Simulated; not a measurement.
Run report: Zn2InCuSe4, band-structure calculation (part 1 of 2)

The run: band-structure calculation of Zn2InCuSe4 (8 atoms in the cell). Method and program: DFT, r2SCAN, plane waves, PAW, no spin polarisation.

The structure derives from a Materials Project entry. The geometry comes from this level: r2SCAN. Figures and captions count atoms from 1; the log counts them from 0 in places.

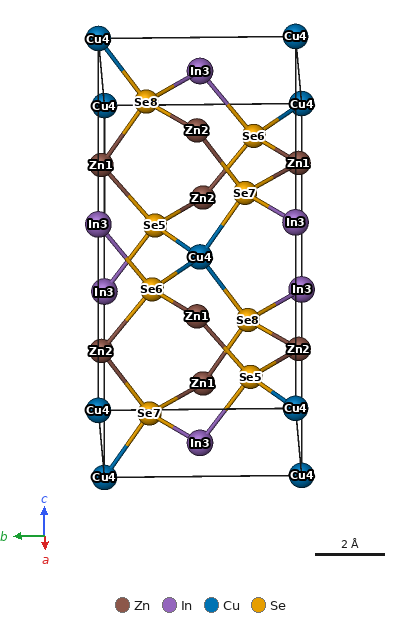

Fig. 1: The structure as given in the input (ball-and-stick view of the cell 2 times as large as that of the calculation, set on its symmetry axes, seen at an oblique angle; atoms are numbered from 1 in the order of the input). An atom can appear more than once, as a periodic image.

## The input
```yaml
crystal:
  lattice:
    - [-2.8676635075, 2.8676635075, 5.7489606867]
    - [2.8676635075, -2.8676635075, 5.7489606867]
    - [2.8676635075, 2.8676635075, -5.7489606867]
  atoms:
    - { symbol: Zn, position: [0.75, 0.25, 0.5] }
    - { symbol: Zn, position: [0.25, 0.75, 0.5] }
    - { symbol: In, position: [0.5, 0.5, 0.0] }
    - { symbol: Cu, position: [0.0, 0.0, 0.0] }
    - { symbol: Se, position: [0.3640427204, 0.3640427204, 0.4712929965] }
    - { symbol: Se, position: [0.107250276, 0.6359572796, 0.0] }
    - { symbol: Se, position: [0.892749724, 0.892749724, 0.5287070035] }
    - { symbol: Se, position: [0.6359572796, 0.107250276, 0.0] }
kpoints:
  mp_grid: { grid: [6, 6, 6] }
  band_path:
    path:
      - [0.0, 0.0, 0.0]
      - [0.0, 0.0, 0.5]
      - [0.25, 0.25, 0.25]
      - [0.0, 0.5, 0.0]
      - [0.5, 0.5, -0.5]
      - [0.3122039138, 0.6877960862, -0.3122039138]
      - [-0.3122039138, 0.3122039138, 0.3122039138]
      - [-0.1244078275, 0.1244078275, 0.5]
      - [0.5, 0.5, -0.1244078275]
    npoints: 1
hamiltonian:
  xc: r2scan
scf:
  occupations: { method: fixed }
  n_extra_bands: 6
output:
  forces: true
  stress: true
  eigenvalues: true
  write_density: true
  write_potential: true
  elf: true
  volumetric_format: npy
```

Machine: 4 threads of Arm Neoverse V1, 24 GiB of memory available, shared host.

Run as:
```bash
dft run input.yaml --threads 4 --pin off --max-ram 5529MiB --backend cpu --events-out ev --progress --plain --runs-dir out
```

## Log
```
scf.n_extra_bands = 6 over 60 filled bands (N_el = 120.0): the run solves 66 bands
Engine: dft, aarch64-unknown-linux-gnu
Pseudopotentials: kind: paw
Pseudopotential: Zn, paw, valence charge 12, recommended cutoff 500 eV (meta_gga), Zn.paw
Pseudopotential: In, paw, valence charge 13, recommended cutoff 500 eV (meta_gga), In.paw
Pseudopotential: Cu, paw, valence charge 19, recommended cutoff 500 eV (meta_gga), Cu.paw
Pseudopotential: Se, paw, valence charge 16, recommended cutoff 500 eV (meta_gga), Se.paw
Functional definition: r2SCAN
  parameter k0 = 0.174
  parameter k1 = 0.065
  parameter a1 = 4.9479
  exchange = r2scan_x(k0 = k0, k1 = k1, a1 = a1)
  correlation = r2scan_c
Crystal: 8 atoms, lattice volume = 189.106 Å³
Basis set: ecut = 500 eV, 4861 PW (Γ), exchange–correlation on 216×216×216 points (64 copies of the dense FFT grid, shifted against one another)
Bands: 66, of which v1, the nominal top of the filled ones, is band 60 counted from 1 (59 counted from 0)
Symmetry: 8 space group operations
Space group: I-42m (ITA 121), of the structure as read, at distance tolerance 5.7e-5 Å
k-points: 30 of 216 (time reversal used)
Non-local potential: Zn, projectors of the file, l = 0: 2, l = 1: 2, l = 2: 3, l = 3: 1
Non-local potential: In, projectors of the file, l = 0: 2, l = 1: 2, l = 2: 2, l = 3: 2
Non-local potential: Cu, projectors of the file, l = 0: 3, l = 1: 2, l = 2: 3, l = 3: 1
Non-local potential: Se, projectors of the file, l = 0: 2, l = 1: 2, l = 2: 3, l = 3: 1
PAW form: soft (Blöchl's): semilocal exchange-correlation on the pseudo side does not see the compensation charge
PAW frozen core: Zn, regenerated for the run's functional (the file was generated under x = pbe(κ = 0.804, μ = 0.2195149727645171), c = pbe(β = 0.06672455060314922))
PAW frozen core: In, regenerated for the run's functional (the file was generated under x = pbe(κ = 0.804, μ = 0.2195149727645171), c = pbe(β = 0.06672455060314922))
PAW frozen core: Cu, regenerated for the run's functional (the file was generated under x = pbe(κ = 0.804, μ = 0.2195149727645171), c = pbe(β = 0.06672455060314922))
PAW frozen core: Se, regenerated for the run's functional (the file was generated under x = pbe(κ = 0.804, μ = 0.2195149727645171), c = pbe(β = 0.06672455060314922))
PAW one-centre angular grid: Zn, 590 points (default); XC on 261 of its mesh's 2673 points in the sphere
PAW one-centre angular grid: In, 590 points (default); XC on 289 of its mesh's 2783 points in the sphere
PAW one-centre angular grid: Cu, 590 points (default); XC on 160 Gauss nodes
PAW one-centre angular grid: Se, 590 points (default); XC on 160 Gauss nodes
Initial density: superposition of atomic densities (neutral atoms: chi_scale 0, normalization atom), corrected by the library's trained network
Initial wavefunctions: pseudopotential atomic-orbital guess
Functional: x = r2scan, c = r2scan; τ floored in thin density (d = 2e-4 eV/Å³)
SCF iter   1: F=—  HF=-40812.537268 eV  |F-HF|=—  |Δ(HF+E_count)|=         —  Δρ=1.74e-2  dr2=3.46e-1  dr2_τ=2.21e-2  ethr=1.77e-3  ⟨swp⟩=5.0  Hψ=6238  notcnv=0  defer=103
preconditioner: auto → Resta (q_TF=auto, 2.529 Å⁻¹)  ε∞=5.5  [insulator: Δε(μ)=0.879 eV  Ē_g=10.781 eV  n_scr=60 (ndim 8)  ℏωp=22.9 eV  f_vac=0.127  ε∞_Penn≈5.5]
SCF iter   2: F=—  HF=-40812.540504 eV  |F-HF|=—  |Δ(HF+E_count)|=   3.24e-3  Δρ=1.03e-2  dr2=1.19e-1  dr2_τ=2.03e-3  ethr=2.89e-4  ⟨swp⟩=2.0  Hψ=4295  notcnv=0  defer=90
SCF iter   3: F=—  HF=-40812.506033 eV  |F-HF|=—  |Δ(HF+E_count)|=   3.45e-2  Δρ=5.27e-3  dr2=3.79e-2  dr2_τ=2.02e-4  ethr=9.89e-5  ⟨swp⟩=2.0  Hψ=3808  notcnv=0  defer=106
SCF iter   4: F=—  HF=-40812.501708 eV  |F-HF|=—  |Δ(HF+E_count)|=   4.32e-3  Δρ=2.06e-3  dr2=4.98e-3  dr2_τ=6.45e-5  ethr=3.16e-5  ⟨swp⟩=2.0  Hψ=2627  notcnv=0  defer=118
SCF iter   5: F=—  HF=-40812.500757 eV  |F-HF|=—  |Δ(HF+E_count)|=   9.51e-4  Δρ=5.96e-4  dr2=5.14e-4  dr2_τ=6.30e-6  ethr=4.15e-6  ⟨swp⟩=2.0  Hψ=2805  notcnv=0  defer=118
SCF iter   6: F=—  HF=-40812.500978 eV  |F-HF|=—  |Δ(HF+E_count)|=   2.21e-4  Δρ=2.60e-4  dr2=1.03e-4  dr2_τ=1.62e-6  ethr=4.28e-7  ⟨swp⟩=2.0  Hψ=2893  notcnv=0  defer=101
SCF iter   7: F=—  HF=-40812.500989 eV  |F-HF|=—  |Δ(HF+E_count)|=   1.09e-5  Δρ=1.15e-4  dr2=2.21e-5  dr2_τ=8.73e-8  ethr=8.55e-8  ⟨swp⟩=2.0  Hψ=3613  notcnv=0  defer=47
SCF iter   8: F=—  HF=-40812.501048 eV  |F-HF|=—  |Δ(HF+E_count)|=   5.91e-5  Δρ=3.78e-5  dr2=2.34e-6  dr2_τ=3.80e-8  ethr=1.84e-8  ⟨swp⟩=2.0  Hψ=2443  notcnv=0  defer=47
SCF iter   9: F=—  HF=-40812.501048 eV  |F-HF|=—  |Δ(HF+E_count)|=   1.56e-8  Δρ=1.37e-5  dr2=3.31e-7  dr2_τ=1.47e-9  ethr=1.95e-9  ⟨swp⟩=2.4  Hψ=3733  notcnv=0  defer=47
SCF iter  10: F=-40812.501048 eV  HF=-40812.501048 eV  |F-HF|=4.89e-9  |Δ(HF+E_count)|=   5.95e-8  Δρ=3.21e-6  dr2=2.47e-8  dr2_τ=2.84e-10  ethr=8.33e-11  ⟨swp⟩=13.5  Hψ=14926  notcnv=0
SCF 1 converged in 10 iterations: F = -40812.501048 eV  dr2 = 2.47e-8
  greatest PAW one-centre occupation: 1.000 electrons in one spin orbital (limit 2), on the Cu atom at site 3 (counted from 0), in its partial waves of l = 0
```

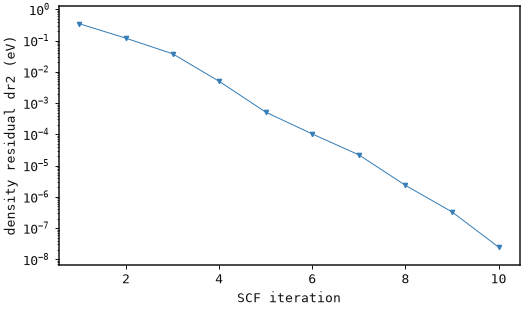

Fig. 2: Convergence of the self-consistent field: density residual dr2 against the SCF iteration. The residual falls at every step.

```
NSCF: frozen V_eff on 9 k-points
SCF converged after 10 iterations
Free energy (F): -40812.501048 eV
Harris-Foulkes:  -40812.501048 eV  (|F-HF|=4.89e-9)
Internal energy: -40812.501048 eV  (E = F + TS)
E sigma→0 (E₀):  -40812.501048 eV
Fermi energy:    7.613464 eV
--- Per-component energies (eV) ---
  E_band       = -2176.090308
  E_kinetic    = 1279.606901
  E_local      = -21003.889356  (includes V_loc(G=0)·N_el)
  E_nonlocal   = -368.890670
  E_hartree    = 9726.089946
  E_xc         = -923.501807
  E_vxc        = -757.842870  (∫ρ·V_xc dr)
  E_paw        = -17275.441232  (= ΣΔE_a)
  E_vpaw       = -819.670512  (= ΣTr[D̂ρ^β])
  E_aug_tail   = -0.000774  (compensation charges beyond the density's cutoff)
  E_vtau       = 42.414778  (kinetic-family band-sum trace: ∫τ·v_τ [+ j·A + Jᵃ·Aᵃ] dr)
  E_ewald      = -12239.714175
  E_core_change = -6.759881  (= ΣΔE_core)
  E_smearing   = -0.000000  (= −TS)
  E_closure    = 0.000000  (closes the sum)
  Σ components = -40812.501048   (vs F -40812.501048, Δ=0.00e0)
--- Forces (eV/Å), atoms counted from 1 ---
  atom   1  Zn     0.00000000     0.00000000     0.00000000
  atom   2  Zn     0.00000000    -0.00000000     0.00000000
  atom   3  In     0.00000000     0.00000000     0.00000000
  atom   4  Cu     0.00000000    -0.00000000     0.00000000
  atom   5  Se    -0.00132569    -0.00132569    -0.00201157
  atom   6  Se     0.00132569    -0.00132569     0.00201157
  atom   7  Se     0.00132569     0.00132569    -0.00201157
  atom   8  Se    -0.00132569     0.00132569     0.00201157
  max |Σ_I F_I| component: 3.32e-17 eV/Å
--- Stress (GPa, compression-positive) ---
       -0.017398       0.000000      -0.000000
        0.000000      -0.017398       0.000000
        0.000000       0.000000      -0.014404
  P = ⅓ Tr σ = -0.0164 GPa (-0.164 kbar)
--- Band table (eV; the first three rows and the last of 30) ---
  k-point 0: bands = ["-107.3462", "-63.2224", "-63.1951", "-63.1951", "-40.7916", "-40.7916", "-40.7914", "-40.7914", "-40.7811", "-40.7811", "-40.7811", "-40.7811", "-40.7574", "-40.7574", "-40.7571", "-40.7571", "-40.7254", "-40.7253", "-40.7253", "-40.7253", "-40.7239", "-40.7238", "-40.7236", "-40.7236", "-7.8739", "-7.8613", "-7.8613", "-7.6332", "-7.6177", "-6.7895", "-5.5100", "-5.4881", "-5.4881", "0.3431", "0.3431", "0.3976", "0.4473", "0.4595", "0.4978", "0.5849", "0.6378", "0.6678", "0.6678", "1.4448", "2.1291", "2.5961", "3.7718", "3.7859", "4.0881", "4.0881", "4.4029", "4.4029", "5.3554", "5.4251", "5.4251", "6.0494", "6.4151", "7.5247", "7.6135", "7.6135", "8.3182", "10.1580", "10.4565", "12.2824", "12.2824", "12.8055"]
  k-point 1: bands = ["-107.3462", "-63.2224", "-63.1951", "-63.1951", "-40.7916", "-40.7916", "-40.7914", "-40.7914", "-40.7812", "-40.7812", "-40.7811", "-40.7811", "-40.7574", "-40.7574", "-40.7572", "-40.7571", "-40.7254", "-40.7254", "-40.7254", "-40.7253", "-40.7239", "-40.7238", "-40.7236", "-40.7236", "-7.8777", "-7.8697", "-7.8659", "-7.6324", "-7.6172", "-6.6443", "-5.5926", "-5.5545", "-5.5038", "0.3165", "0.3471", "0.4264", "0.4655", "0.4784", "0.5339", "0.5363", "0.6217", "0.6510", "0.6588", "1.4786", "2.0826", "2.5193", "3.7187", "3.7882", "3.8489", "4.5206", "4.5389", "4.7141", "4.9049", "5.3825", "5.4383", "6.1890", "6.4812", "6.7847", "7.2720", "7.5586", "9.3851", "10.4620", "11.2830", "11.9027", "12.1510", "12.6822"]
  k-point 2: bands = ["-107.3462", "-63.2224", "-63.1951", "-63.1951", "-40.7915", "-40.7915", "-40.7915", "-40.7914", "-40.7812", "-40.7812", "-40.7811", "-40.7811", "-40.7574", "-40.7574", "-40.7572", "-40.7572", "-40.7254", "-40.7254", "-40.7254", "-40.7252", "-40.7238", "-40.7238", "-40.7237", "-40.7236", "-7.8915", "-7.8754", "-7.8727", "-7.6307", "-7.6163", "-6.2926", "-5.7760", "-5.6796", "-5.5626", "0.3186", "0.3550", "0.3721", "0.4648", "0.5289", "0.5345", "0.5902", "0.5905", "0.6389", "0.6420", "1.3996", "1.7901", "2.3591", "3.3589", "3.5853", "4.5610", "4.6103", "4.7459", "4.9266", "5.1568", "5.3377", "5.5488", "6.3074", "6.6238", "6.7255", "6.9643", "7.4202", "9.8342", "10.7373", "10.9382", "11.4963", "12.4088", "12.9966"]
```

Timing: the r2SCAN single point behind this (8 atoms in its input) needed 37 s of wall time on 4 threads of Arm Neoverse V1. The machine was shared, and the program was a development build.
